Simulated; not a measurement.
**TiSi: a test of stability by relaxation**

The task, for TiSi: relax the cell and disturb the structure and relax it again.

Computed with an electronic-structure code (DFT LDA, scalar-relativistic, plane waves, PAW, unless a step's input says otherwise).

## Step 1: Starting point

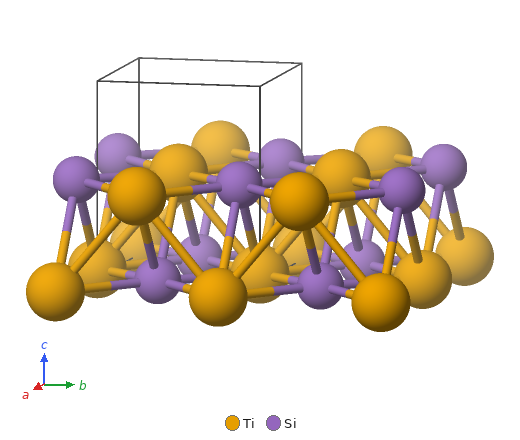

The starting structure, seen slightly off an axis (titanium amber, silicon purple). 2×2×1 cells are drawn. Atoms on the faces are drawn again on the opposite ones. The cell drawn here is the conventional one.

Coordinates:

```cif
data_structure
_symmetry_space_group_name_H-M 'Amm2'
_symmetry_Int_Tables_number 38
_cell_length_a 3.7989
_cell_length_b 3.6134
_cell_length_c 4.2790
_cell_angle_alpha 90.000
_cell_angle_beta 90.000
_cell_angle_gamma 90.000
_cell_volume 58.74
loop_
_atom_site_label
_atom_site_type_symbol
_atom_site_symmetry_multiplicity
_atom_site_Wyckoff_symbol
_atom_site_fract_x
_atom_site_fract_y
_atom_site_fract_z
_atom_site_occupancy
Ti1 Ti 2 a 0.00000 0.50000 0.54484 1
Si1 Si 2 b 0.50000 0.50000 0.05666 1
```

The structure comes from the Materials Project (structure only).

## Step 2: A first look at the start

input.yaml

```yaml
crystal:
  lattice:
    - [3.798949, 0.0, 0.0]
    - [0.0, 1.806697, 2.139481]
    - [0.0, -1.806697, 2.139481]
  atoms:
    - { symbol: Ti, position: [0.0, 0.044836, 0.044836] }
    - { symbol: Si, position: [0.5, 0.556664, 0.556664] }
basis:
  ecutwfc: 420
kpoints:
  mp_grid: { grid: [6, 6, 6] }
hamiltonian:
  xc: lda
scf:
  occupations: { method: gaussian, width: 0.1 }
output:
  forces: true
  stress: true
  eigenvalues: true
```

Started as:

```bash
> dft run input.yaml --threads 1 --pin off --max-ram 2560MiB --backend cpu --events-out ev --progress --plain --runs-dir out
```

What it wrote, shortened:

```text
Warning: RAYON_NUM_THREADS=1 ignored (pool sized by the plan → 1); use --threads N
[...]
Pseudopotentials: kind: paw
Pseudopotential: Ti, paw, valence charge 12, recommended cutoff 420 eV (normal), Ti.paw
Pseudopotential: Si, paw, valence charge 4, recommended cutoff 420 eV (normal), Si.paw
Functional definition: SPW92
[...]
Crystal: 2 atoms, lattice volume = 29.369 Å³
Basis set: ecut = 420 eV, 573 PW (Γ)
Bands: 12, of which v1, the nominal top of the filled ones, is band 8 counted from 1 (7 counted from 0)
Symmetry: 4 space group operations
Space group: Amm2 (ITA 38), of the structure as read, at distance tolerance 3.1e-5 Å
k-points: 52 of 216 (time reversal used)
[...]
SCF iter   1: F=—  HF=-3060.156937 eV  |F-HF|=—  |Δ(HF+E_count)|=         —  Δρ=6.18e-3  dr2=6.46e-3  ethr=1.77e-3  ⟨swp⟩=5.0  Hψ=3362  notcnv=0
[...]
SCF iter   6: F=-3060.154844 eV  HF=-3060.154844 eV  |F-HF|=2.18e-10  |Δ(HF+E_count)|=   2.16e-9  Δρ=2.27e-6  dr2=6.68e-10  ethr=3.99e-10  ⟨swp⟩=2.2  Hψ=2257  notcnv=0
[...]
SCF converged after 6 iterations
Free energy (F): -3060.154844 eV
[...]
E sigma→0 (E₀):  -3060.151220 eV
Entropy (-TS):   -0.007248 eV (-3.624 meV/atom)
Fermi energy:    12.902128 eV
[...]
--- Forces (eV/Å), atoms counted from 1 ---
  atom   1  Ti    -0.00000000     0.00000000     0.03341308
  atom   2  Si     0.00000000     0.00000000    -0.03340433
[...]
--- Stress (GPa, compression-positive) ---
       -8.264145      -0.000000      -0.000000
       -0.000000      -7.941459       0.000000
       -0.000000       0.000000      -7.373235
  P = ⅓ Tr σ = -7.8596 GPa (-78.596 kbar)
--- Band table (eV; the first three rows and the last of 52) ---
  k-point 0: bands = ["-43.0930", "-19.8077", "-19.4102", "-19.2942", "1.4045", "10.6613", "11.4666", "11.9485", "14.6193", "15.3167", "15.7707", "18.0975"]
[...]
```

It took 0.77 s on 1 thread of AMD EPYC 9R45 (Zen 5), shared host; peak memory 0.36 GiB.

The probe gives pressure -7.9 GPa, largest force 0.03 eV/Å, gap on this mesh none (metal). The gap decides the next run's mesh: 12×16×16 points.

## Step 3: Full relaxation

Edit input.yaml of step 2 so:

```diff
@@ -11,3 +11,3 @@
 kpoints:
-  mp_grid: { grid: [6, 6, 6] }
+  mp_grid: { grid: [12, 16, 16] }
 hamiltonian:
@@ -20 +20,10 @@
   eigenvalues: true
+  write_density: true
+  write_potential: true
+  elf: true
+  volumetric_format: npy
+relax:
+  adjacent_minimum: "off"
+  f_tol: 0.005
+  max_steps: 80
+  cell: { stress_tol: 0.05 }
```

Started as:

```bash
> dft run input.yaml --threads 1 --pin off --max-ram 2560MiB --backend cpu --events-out ev --progress --plain --runs-dir out
```

What it wrote:

```text
Warning: RAYON_NUM_THREADS=1 ignored (pool sized by the plan → 1); use --threads N
Engine: dft, x86_64-unknown-linux-gnu
[... 4 set-up lines as earlier in the session ...]
  exchange = slater_x
  correlation = pw_c
Crystal: 2 atoms, lattice volume = 29.369 Å³
Basis set: ecut = 420 eV, 573 PW (Γ)
Bands: 12, of which v1, the nominal top of the filled ones, is band 8 counted from 1 (7 counted from 0)
[... 2 set-up lines as earlier in the session ...]
k-points: 511 of 3072 (time reversal used)
Non-local potential: Ti, projectors of the file, l = 0: 3, l = 1: 2, l = 2: 3, l = 3: 1
Non-local potential: Si, projectors of the file, l = 0: 2, l = 1: 2, l = 2: 2
PAW form: soft (Blöchl's): semilocal exchange-correlation on the pseudo side does not see the compensation charge
PAW frozen core: Ti, regenerated for the run's functional, and the local potential with it (the file was generated under x = pbe(κ = 0.804, μ = 0.2195149727645171), c = pbe(β = 0.06672455060314922))
PAW frozen core: Si, regenerated for the run's functional, and the local potential with it (the file was generated under x = pbe(κ = 0.804, μ = 0.2195149727645171), c = pbe(β = 0.06672455060314922))
PAW one-centre angular grid: Ti, 590 points (default); XC on 64 Gauss nodes
PAW one-centre angular grid: Si, 110 points (default); XC on 64 Gauss nodes
Initial density: superposition of atomic densities (neutral atoms: chi_scale 0, normalization atom), corrected by the library's trained network
Initial wavefunctions: pseudopotential atomic-orbital guess
Functional: x = slater, c = lda
SCF iter   1: F=—  HF=-3060.164991 eV  |F-HF|=—  |Δ(HF+E_count)|=         —  Δρ=6.37e-3  dr2=6.30e-3  ethr=1.77e-3  ⟨swp⟩=5.0  Hψ=33050  notcnv=0
preconditioner: auto → none  [metal: Δε(μ)=0.002 eV  Ē_g=6.113 eV  σ=0.100 eV  W_gap=0.01  n_scr=6 (ndim 8)  ℏωp=19.4 eV  f_vac=0.000  D(μ)=1.30/eV (n_scr^D=14)  sad-step TF]
SCF iter   2: F=—  HF=-3060.163498 eV  |F-HF|=—  |Δ(HF+E_count)|=   1.49e-3  Δρ=3.46e-3  dr2=2.00e-3  ethr=3.94e-5  ⟨swp⟩=1.0  Hψ=10232  notcnv=0
SCF iter   3: F=—  HF=-3060.163027 eV  |F-HF|=—  |Δ(HF+E_count)|=   4.71e-4  Δρ=3.02e-4  dr2=1.78e-5  ethr=1.25e-5  ⟨swp⟩=2.0  Hψ=8114  notcnv=0
SCF iter   4: F=—  HF=-3060.163024 eV  |F-HF|=—  |Δ(HF+E_count)|=   3.14e-6  Δρ=6.18e-5  dr2=1.37e-6  ethr=1.11e-7  ⟨swp⟩=2.9  Hψ=10312  notcnv=0
iter 5 did not close the SCF: its close was put off for the readings that it lacked (scf_convergence_deferred on its scf_iter line)
SCF iter   5: F=-3060.163023 eV  HF=-3060.163023 eV  |F-HF|=4.97e-9  |Δ(HF+E_count)|=   5.02e-7  Δρ=1.14e-5  dr2=3.24e-8  ethr=8.54e-9  ⟨swp⟩=2.8  Hψ=10213  notcnv=0
SCF iter   6: F=-3060.163023 eV  HF=-3060.163023 eV  |F-HF|=1.31e-10  |Δ(HF+E_count)|=   7.45e-9  Δρ=1.77e-6  dr2=5.85e-10  ethr=2.03e-10  ⟨swp⟩=4.8  Hψ=29465  notcnv=0
SCF 1 converged in 6 iterations: F = -3060.163023 eV  dr2 = 5.85e-10
relax step   1: F+E_penalty+E_count = -3060.16302302 eV  Δ(F+E_penalty+E_count) = +0.000e0 eV  max|allowed force component| = 2.748e-2 eV/Å  Δτ_max = 0.0000 Å  P = -7.983 GPa  Ω = 29.369 Å³  (6 SCF iters, dr2 threshold 1.00e-7 eV, accepted)
Crystal: 2 atoms, lattice volume = 27.222 Å³
Basis set: ecut = 420 eV, 539 PW (Γ)
Initial density: handed on by an earlier stage of this run
Initial wavefunctions: those handed on with the density
iter 1 solved again at ethr=7.27e-5 eV; its pass at ethr=3.10e-3 eV (dr2=1.16e-2 eV) is discarded
SCF iter   1: F=—  HF=-3060.215166 eV  |F-HF|=—  |Δ(HF+E_count)|=         —  Δρ=4.83e-3  dr2=1.17e-2  ethr=7.27e-5  ⟨swp⟩=1.0  Hψ=44603  notcnv=0
preconditioner: auto → none  [metal: Δε(μ)=0.005 eV  Ē_g=6.489 eV  σ=0.100 eV  W_gap=0.03  n_scr=6 (ndim 8)  ℏωp=20.1 eV  f_vac=0.000  D(μ)=1.07/eV (n_scr^D=6)]
SCF iter   2: F=—  HF=-3060.212223 eV  |F-HF|=—  |Δ(HF+E_count)|=   2.94e-3  Δρ=1.53e-3  dr2=3.91e-4  ethr=7.27e-5  ⟨swp⟩=2.3  Hψ=7951  notcnv=0
SCF iter   3: F=—  HF=-3060.212211 eV  |F-HF|=—  |Δ(HF+E_count)|=   1.22e-5  Δρ=4.83e-4  dr2=2.74e-5  ethr=2.44e-6  ⟨swp⟩=2.2  Hψ=7917  notcnv=0
SCF iter   4: F=—  HF=-3060.212223 eV  |F-HF|=—  |Δ(HF+E_count)|=   1.19e-5  Δρ=5.05e-5  dr2=3.74e-7  ethr=1.71e-7  ⟨swp⟩=2.0  Hψ=8165  notcnv=0
iter 5 did not close the SCF: its close was put off for the readings that it lacked (scf_convergence_deferred on its scf_iter line)
SCF iter   5: F=-3060.212223 eV  HF=-3060.212223 eV  |F-HF|=3.08e-9  |Δ(HF+E_count)|=   3.28e-7  Δρ=6.12e-6  dr2=4.36e-9  ethr=2.34e-9  ⟨swp⟩=2.6  Hψ=9415  notcnv=0
SCF iter   6: F=-3060.212223 eV  HF=-3060.212223 eV  |F-HF|=1.77e-10  |Δ(HF+E_count)|=   2.11e-9  Δρ=1.15e-6  dr2=2.31e-10  ethr=2.72e-11  ⟨swp⟩=4.2  Hψ=29213  notcnv=0
the search or the solves at the SCF's close seem to have found levels that the self-consistency loop had missed (the run counts 3). By its estimate they hold under 1e-12 electrons; where the run keeps them, the occupations were computed again with them
SCF 2 converged in 6 iterations: F = -3060.212223 eV  dr2 = 2.31e-10
relax step   2: F+E_penalty+E_count = -3060.21222296 eV  Δ(F+E_penalty+E_count) = -4.920e-2 eV  max|allowed force component| = 4.256e-2 eV/Å  Δτ_max = 0.0084 Å  P = +2.125 GPa  Ω = 27.222 Å³  energy of the carried Pulay correction = +7.338e-4 eV  (6 SCF iters, dr2 threshold 2.00e-7 eV, accepted)
Crystal: 2 atoms, lattice volume = 27.548 Å³
Basis set: ecut = 420 eV, 551 PW (Γ)
iter 1 solved again at ethr=5.59e-7 eV; its pass at ethr=3.10e-3 eV (dr2=8.95e-5 eV) is discarded
SCF iter   1: F=—  HF=-3060.215521 eV  |F-HF|=—  |Δ(HF+E_count)|=         —  Δρ=7.60e-4  dr2=9.90e-5  ethr=5.59e-7  ⟨swp⟩=2.0  Hψ=40547  notcnv=0
preconditioner: auto → none  [metal: Δε(μ)=0.005 eV  Ē_g=6.442 eV  σ=0.100 eV  W_gap=0.03  n_scr=6 (ndim 8)  ℏωp=20.0 eV  f_vac=0.000  D(μ)=1.05/eV (n_scr^D=6)]
SCF iter   2: F=—  HF=-3060.215489 eV  |F-HF|=—  |Δ(HF+E_count)|=   3.26e-5  Δρ=3.16e-4  dr2=1.34e-5  ethr=5.59e-7  ⟨swp⟩=2.0  Hψ=8089  notcnv=0
iter 3 did not close the SCF: its close was put off for the readings that it lacked (scf_convergence_deferred on its scf_iter line)
SCF iter   3: F=-3060.215485 eV  HF=-3060.215485 eV  |F-HF|=4.51e-8  |Δ(HF+E_count)|=   3.62e-6  Δρ=3.63e-5  dr2=1.03e-7  ethr=8.40e-8  ⟨swp⟩=2.6  Hψ=8032  notcnv=0
iter 4 did not close the SCF: its close was put off for the readings that it lacked (scf_convergence_deferred on its scf_iter line)
SCF iter   4: F=-3060.215485 eV  HF=-3060.215485 eV  |F-HF|=1.26e-9  |Δ(HF+E_count)|=   5.42e-8  Δρ=4.11e-6  dr2=3.85e-9  ethr=6.44e-10  ⟨swp⟩=2.0  Hψ=8170  notcnv=0
iter 5 did not close the SCF: its close was put off for the readings that it lacked (scf_convergence_deferred on its scf_iter line)
SCF iter   5: F=-3060.215485 eV  HF=-3060.215485 eV  |F-HF|=1.52e-10  |Δ(HF+E_count)|=  4.49e-10  Δρ=5.88e-7  dr2=1.85e-10  ethr=2.40e-11  ⟨swp⟩=2.5  Hψ=8165  notcnv=0
SCF iter   6: F=-3060.215485 eV  HF=-3060.215485 eV  |F-HF|=3.64e-12  |Δ(HF+E_count)|=  4.32e-11  Δρ=1.40e-7  dr2=5.67e-12  ethr=1.16e-12  ⟨swp⟩=4.0  Hψ=27298  notcnv=0
SCF 3 converged in 6 iterations: F = -3060.215485 eV  dr2 = 5.67e-12
relax step   3: F+E_penalty+E_count = -3060.21548521 eV  Δ(F+E_penalty+E_count) = -3.262e-3 eV  max|allowed force component| = 3.157e-2 eV/Å  Δτ_max = 0.0032 Å  P = +0.064 GPa  Ω = 27.548 Å³  energy of the carried Pulay correction = +6.187e-4 eV  (6 SCF iters, dr2 threshold 2.00e-7 eV, accepted)
[... 13 lines left out ...]
relax step   4: F+E_penalty+E_count = -3060.21622899 eV  Δ(F+E_penalty+E_count) = -7.438e-4 eV  max|allowed force component| = 2.188e-3 eV/Å  Δτ_max = 0.0129 Å  P = -0.042 GPa  Ω = 27.528 Å³  energy of the carried Pulay correction = +6.256e-4 eV  (6 SCF iters, dr2 threshold 2.00e-7 eV, accepted)
[... 12 lines left out ...]
relax step   5: F+E_penalty+E_count = -3060.21640023 eV  Δ(F+E_penalty+E_count) = -1.712e-4 eV  max|allowed force component| = 8.481e-5 eV/Å  Δτ_max = 0.0008 Å  P = -0.028 GPa  Ω = 27.528 Å³  energy of the carried Pulay correction = +6.257e-4 eV  (6 SCF iters, dr2 threshold 2.00e-7 eV, accepted)
[... 13 lines left out ...]
relax step   6: F+E_penalty+E_count = -3060.21640641 eV  Δ(F+E_penalty+E_count) = -6.182e-6 eV  max|allowed force component| = 6.363e-5 eV/Å  Δτ_max = 0.0001 Å  P = +0.001 GPa  Ω = 27.523 Å³  energy of the carried Pulay correction = +6.276e-4 eV  (6 SCF iters, accepted)
Initial wavefunctions: pseudopotential atomic-orbital guess (no wavefunctions were taken with the density)
iter 1 solved again at ethr=5.13e-8 eV; its pass at ethr=3.10e-3 eV (dr2=8.21e-6 eV) is discarded
SCF iter   1: F=—  HF=-3060.215998 eV  |F-HF|=—  |Δ(HF+E_count)|=         —  Δρ=5.37e-5  dr2=8.45e-8  ethr=5.13e-8  ⟨swp⟩=2.8  Hψ=48785  notcnv=0
SCF iter   2: F=—  HF=-3060.215997 eV  |F-HF|=—  |Δ(HF+E_count)|=   5.62e-7  Δρ=2.78e-5  dr2=2.92e-8  ethr=5.28e-10  ⟨swp⟩=2.7  Hψ=10237  notcnv=0
SCF iter   3: F=—  HF=-3060.215997 eV  |F-HF|=—  |Δ(HF+E_count)|=   7.26e-8  Δρ=2.11e-6  dr2=1.21e-9  ethr=1.82e-10  ⟨swp⟩=2.0  Hψ=10194  notcnv=0
iter 4 did not close the SCF: its close was put off for the readings that it lacked (scf_convergence_deferred on its scf_iter line)
SCF iter   4: F=-3060.215997 eV  HF=-3060.215997 eV  |F-HF|=9.55e-12  |Δ(HF+E_count)|=  5.28e-10  Δρ=2.66e-7  dr2=1.60e-11  ethr=7.59e-12  ⟨swp⟩=2.0  Hψ=9750  notcnv=0
iter 5 did not close the SCF: its close was put off for the readings that it lacked (scf_convergence_deferred on its scf_iter line)
SCF iter   5: F=-3060.215997 eV  HF=-3060.215997 eV  |F-HF|=1.82e-12  |Δ(HF+E_count)|=  2.73e-12  Δρ=7.24e-8  dr2=4.61e-13  ethr=1.00e-12  ⟨swp⟩=1.0  Hψ=6132  notcnv=0
iter 6 did not close the SCF: its close was put off for the readings that it lacked (scf_convergence_deferred on its scf_iter line)
SCF iter   6: F=-3060.215997 eV  HF=-3060.215997 eV  |F-HF|=0.00e0  |Δ(HF+E_count)|=  9.09e-13  Δρ=1.14e-8  dr2=1.60e-14  ethr=1.00e-12  ⟨swp⟩=1.0  Hψ=6132  notcnv=0
iter 7 did not close the SCF: its close was put off for the readings that it lacked (scf_convergence_deferred on its scf_iter line)
SCF iter   7: F=-3060.215997 eV  HF=-3060.215997 eV  |F-HF|=0.00e0  |Δ(HF+E_count)|=    0.00e0  Δρ=1.24e-9  dr2=3.50e-16  ethr=1.00e-12  ⟨swp⟩=1.0  Hψ=6132  notcnv=0
SCF iter   8: F=-3060.215997 eV  HF=-3060.215997 eV  |F-HF|=4.55e-13  |Δ(HF+E_count)|=  4.55e-13  Δρ=1.46e-10  dr2=1.95e-18  ethr=1.00e-12  ⟨swp⟩=1.9  Hψ=15185  notcnv=0
SCF 7 converged in 8 iterations: F = -3060.215997 eV  dr2 = 1.95e-18
relax step   7: F+E_penalty+E_count = -3060.21599731 eV  Δ(F+E_penalty+E_count) = +4.091e-4 eV  max|allowed force component| = 6.361e-5 eV/Å  Δτ_max = 0.0000 Å  P = -0.026 GPa  Ω = 27.523 Å³  stress off target by 3.32e-2 GPa  SCF on the basis re-selected at this cell (its energy is not comparable with the rows above)  (8 SCF iters)
basis re-selected at this cell: Δ(F+E_penalty+E_count) = +4.091e-4 eV, ΔP = -0.027 GPa vs the last step (what re-selecting the basis moved, of the pressure what is left beyond the Pulay correction that the steps carried, after the strain that the cell walked since its last selection, with what the two solves' SCF thresholds leave and, on support functions, any second-order correction that the steps lacked; it is no measure of the basis error at this ecutwfc). This SCF's stress stands 3.32e-2 GPa from its target on what of the cell is left free (relax.cell.stress_tol is 5.00e-2 GPa) and its largest allowed force component is 6.36e-5 eV/Å (relax.f_tol is 5.00e-3 eV/Å): within both
SCF converged after 8 iterations
Free energy (F): -3060.215997 eV
Harris-Foulkes:  -3060.215997 eV  (|F-HF|=4.55e-13)
Internal energy: -3060.210725 eV  (E = F + TS)
E sigma→0 (E₀):  -3060.213361 eV
Entropy (-TS):   -0.005273 eV (-2.636 meV/atom)
Fermi energy:    14.109972 eV
--- Per-component energies (eV) ---
  E_band       = -114.424777
  E_kinetic    = 319.757270
  E_local      = -935.360719  (includes V_loc(G=0)·N_el)
  E_nonlocal   = 39.235601
  E_hartree    = 405.374221
  E_xc         = -154.646239
  E_vxc        = -172.940586  (∫ρ·V_xc dr)
  E_paw        = -1485.939210  (= ΣΔE_a)
  E_vpaw       = -175.864891  (= ΣTr[D̂ρ^β])
  E_aug_tail   = 0.000105  (compensation charges beyond the density's cutoff)
  E_ewald      = -1249.042035
  E_core_change = 0.410281  (= ΣΔE_core)
  E_smearing   = -0.005273  (= −TS)
  E_closure    = 0.000000  (closes the sum)
  Σ components = -3060.215997   (vs F -3060.215997, Δ=0.00e0)
--- Forces (eV/Å), atoms counted from 1 ---
  atom   1  Ti    -0.00000000     0.00000000    -0.00006326
  atom   2  Si     0.00000000    -0.00000000     0.00006397
  max |Σ_I F_I| component: 7.13e-7 eV/Å
--- Stress (GPa, compression-positive) ---
       -0.019123      -0.000000       0.000000
       -0.000000      -0.026205       0.000000
        0.000000       0.000000      -0.033159
  P = ⅓ Tr σ = -0.0262 GPa (-0.262 kbar)
--- Band table (eV; the first three rows and the last of 511) ---
  k-point 0: bands = ["-41.9158", "-18.6546", "-18.1566", "-18.0344", "2.0035", "11.4665", "12.2862", "12.7894", "15.8998", "16.5260", "17.2832", "19.7392"]
  k-point 1: bands = ["-41.9120", "-18.6509", "-18.1709", "-18.0469", "2.0867", "11.5366", "12.2254", "12.8007", "15.9719", "16.5411", "17.1733", "19.1896"]
  k-point 2: bands = ["-41.9013", "-18.6404", "-18.2292", "-18.0647", "2.3344", "11.7262", "12.0592", "12.7879", "16.1563", "16.6094", "16.9026", "17.9719"]
  k-point 510: bands = ["-41.7221", "-18.7421", "-18.6566", "-18.5045", "9.0501", "10.0199", "10.4621", "11.2902", "16.3300", "16.6603", "17.0898", "18.3258"]
--- Relaxed structure (6 steps of the walk, 6 accepted, 1 SCFs on fresh bases) ---
  F+E_penalty+E_count = -3060.21599731 eV   max|allowed force component| = 6.361e-5 eV/Å   (the final SCF, on the basis selected at the relaxed cell)
  cell:  # Å, volume = 27.5226 Å³
    - [3.7695186786257926, 2.3894446792621515e-18, 1.1065222461640373e-17]
    - [7.368047254949113e-18, 1.7862260213139702, 2.043795521615796]
    - [5.0953120675649756e-18, -1.7862260213139702, 2.043795521615796]
  atoms:
    - { symbol: Ti, position: [-3.7014350304866516e-19, 0.05075590762909877, 0.05075590762909877] }
    - { symbol: Si, position: [0.5, 0.5507440923709013, 0.5507440923709013] }
```

Wall time 50 s (1 thread of AMD EPYC 9R45 (Zen 5), shared host); peak memory 0.58 GiB.

Step by step:

```
step  energy from step 1 (eV/cell)  largest force component (eV/Å)  pressure (GPa)  volume (Å³)
   1                        0.0000                          0.0275           -7.98        29.37
   2                       -0.0492                          0.0426            2.13        27.22
   3                       -0.0525                          0.0316            0.06        27.55
   4                       -0.0532                          0.0022           -0.04        27.53
   5                       -0.0534                          0.0001           -0.03        27.53
   6                       -0.0534                          0.0001            0.00        27.52
   7                       -0.0530                          0.0001           -0.03        27.52
```

Step 1 is the start. Step 7 repeats the geometry before it on a plane-wave basis chosen anew for that cell, so its energy need not be comparable with the rows above.

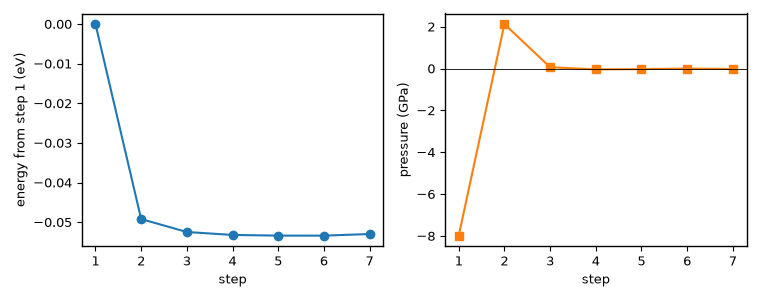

Energy and pressure along the relaxation.

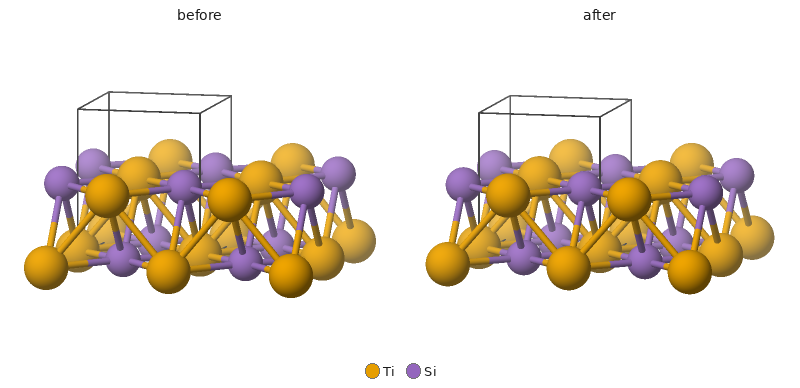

Before and after, at one scale.

Lengths and angles in the start's conventional setting:

|  | before | after | change |
| --- | --- | --- | --- |
| a (Å) | 3.799 | 3.770 | -0.8 % |
| b (Å) | 3.613 | 3.572 | -1.1 % |
| c (Å) | 4.279 | 4.088 | -4.5 % |
| volume (Å³/atom) | 14.68 | 13.76 | -6.3 % |
| shortest distance (Å) | 2.622 | 2.597 | -1.0 % |
| space group (0.01 Å) | Amm2 | Cmmm | changed |

Axes a, b and c in the maps are those of this run's conventional cell (a, b, c = 3.572, 4.088, 3.770 Å).

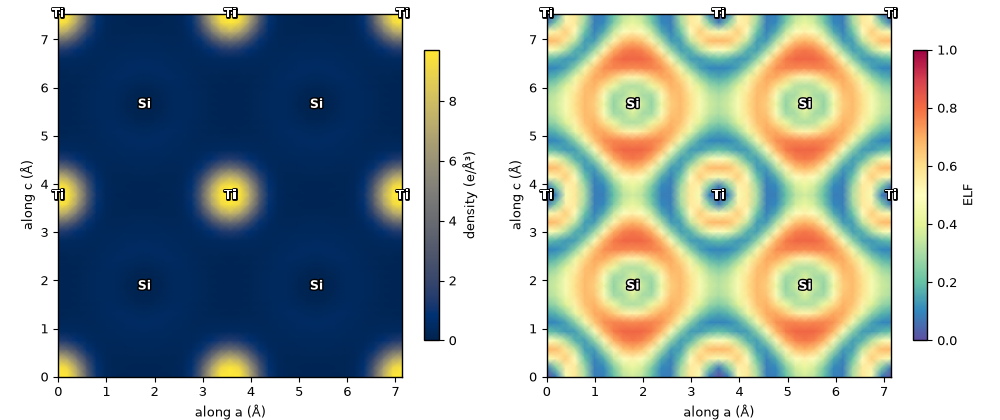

Density (left) and ELF (right) in a lattice plane of the grid's cell (edges 3.57 and 3.77 Å, at 0.051 of the third edge), which holds Ti and Si. Only atoms in the plane are labelled. Both are smooth fields of the valence electrons: close to the nuclei they are not physical.

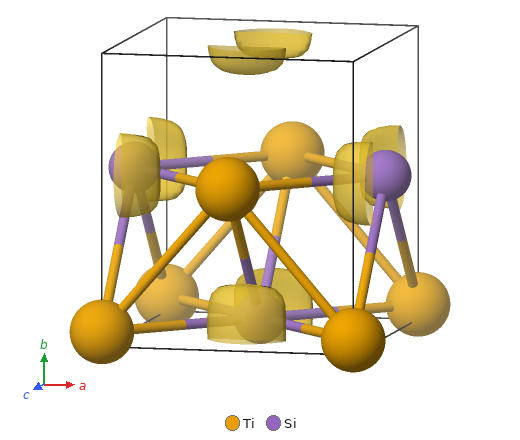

Surface of ELF = 0.75, drawn in one cell.

Outside the cores ELF peaks at 0.81 beside Si, off the lines to its neighbours, 0.9 Å from Si.

(Continued in part 2 of 2.)
